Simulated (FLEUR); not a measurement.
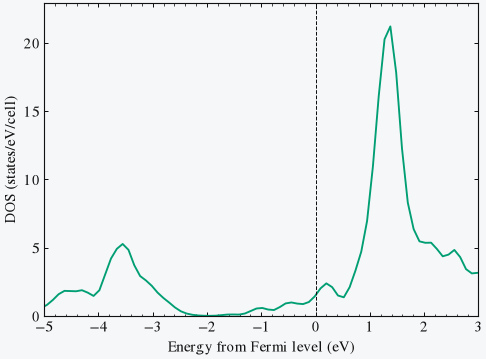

Density of states. Energies are counted from the Fermi level.

System: rocksalt LaTe, space group Fm-3m (No. 225), 2 atoms in the primitive cell.

```cif
data_structure
_symmetry_space_group_name_H-M 'Fm-3m'
_symmetry_Int_Tables_number 225
_cell_length_a 6.4360
_cell_length_b 6.4360
_cell_length_c 6.4360
_cell_angle_alpha 90.000
_cell_angle_beta 90.000
_cell_angle_gamma 90.000
_cell_volume 266.59
loop_
_atom_site_label
_atom_site_type_symbol
_atom_site_symmetry_multiplicity
_atom_site_Wyckoff_symbol
_atom_site_fract_x
_atom_site_fract_y
_atom_site_fract_z
_atom_site_occupancy
La1 La 4 a 0.00000 0.00000 0.00000 1
Te1 Te 4 b 0.50000 0.00000 0.00000 1
```

Computed with FLEUR MaX-R8.1 (patched build s14): Wu-Cohen GGA, all-electron, collinear spin, ferromagnetic start whose moments vanish, no spin-orbit coupling, 7×7×7 k mesh in the self-consistent step, Fermi-Dirac smearing of 0.1 eV.

What is the density of states at the Fermi level?

It is a metal. The density of states is about 1.5 per eV and cell at the Fermi level (mean within 0.1 eV) and changes fast nearby: within 0.3 eV it runs from 0.86 to 2.4 per eV and cell.

The density of states comes from the program's own step for it, whose mesh and broadening can differ from those of the self-consistent step. Spin-orbit coupling is left out, which matters for La and Te.

Timing: the FLEUR run behind this (2 atoms in its input) took 93 s (wall time) on one thread of Intel Xeon Platinum 8259CL (Skylake/Cascade Lake). Command: `inpgen -f crystal.txt -profile veryFastHighL; fleur; fleur (dos)`. The host was shared with other jobs.
